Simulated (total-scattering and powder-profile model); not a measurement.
# How small crystallites broaden the lines of Ba₂Cu₃Br₂O₄

Ba₂Cu₃Br₂O₄ (space group I4/mmm, No. 139), with a = 5.540 Å and c = 14.559 Å. The lines were simulated for Cu Kα₁ and Kα₂ radiation with everything equal but the crystallites: large ones, ones of 12 nm and 8 nm, and ones with a microstrain of 0.4 %. The left panel shows the shape that the simulation gives one line, without its neighbours; the right one shows the widths of all lines. All widths are those of the Kα₁ line alone; the Kα₂ line beside it widens the peak that is measured.

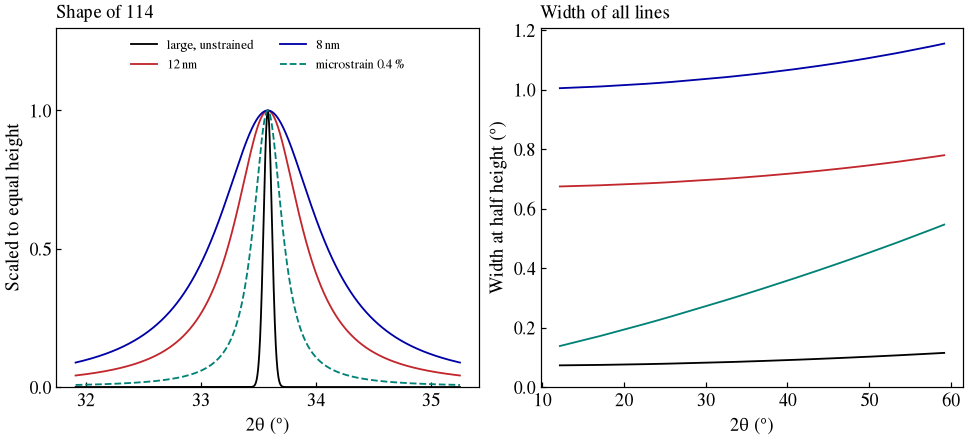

(114) at 33.6° is 0.085° wide for large, unstrained crystallites, which is the instrument's share, and 1.045° for crystallites of 8 nm. Scherrer's formula D = 0.9λ/(β cos θ), with the difference of 0.960° as β, gives 8.6 nm against the 8 nm put in; the two widths don't simply add, since the instrument's part is Gaussian and that of the size Lorentzian. Microstrain, a spread of the lattice constants, broadens lines by 4ε tan θ and so acts most at high angles (0.138° to 0.546° wide over this range at 0.4 %), while the size broadens them by 1/cos θ, nearly evenly at low angles. That difference tells the two apart.
